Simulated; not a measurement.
# Which transitions make the dielectric constant of PbTe?

PbTe, cubic, space group Fm3̄m (No. 225); a = 6.462 Å. The run used PBE, for independent particles, on a mesh of 10 × 10 × 10 k-points with the bands interpolated in between, with Gaussian lines of 0.17 eV full width.

All transitions between bands add to the electrons' share of the dielectric constant, ε∞, each weighted by the inverse of its energy.

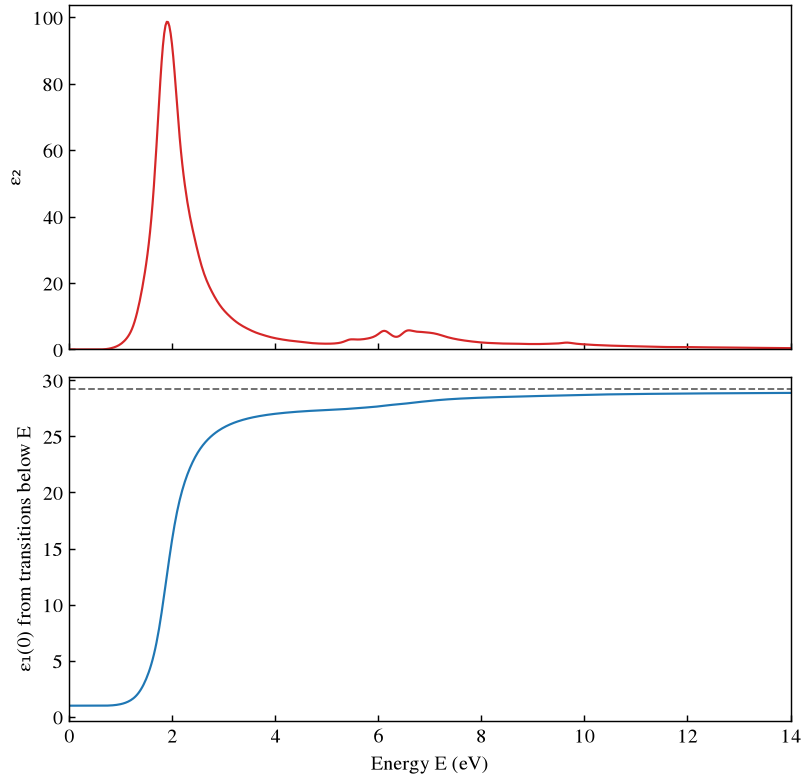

The lower curve adds up the transitions by ε₁(0) = 1 + (2/π) ∫ ε₂(E)/E dE, from zero to the energy on the axis. The dashed line marks where the run's own curve of ε₁ starts, 29.18. Half of what exceeds 1 is reached at 2.0 eV; transitions above 8 eV add 0.74. The integral ends at 28.86, so a small part comes from transitions beyond the plot. Weighted with E instead of 1/E, the same integral counts electrons: up to 14 eV it comes to 10.2 electrons for each PbTe.

Without local fields ε∞ as a rule comes out larger than with them. PBE as a rule gives too small a gap, while the missing spin–orbit coupling, sizeable for Pb and Te, as a rule widens it.

Unless a measurement is named, the values are calculated.

The run (SCF, optical response and bands, PBE, TePb, 2 atoms, k-mesh 6×6×6, cutoff 420 eV, dense mesh 10×10×10) took 9.3 s on 4 threads of Arm Neoverse V2, shared host.
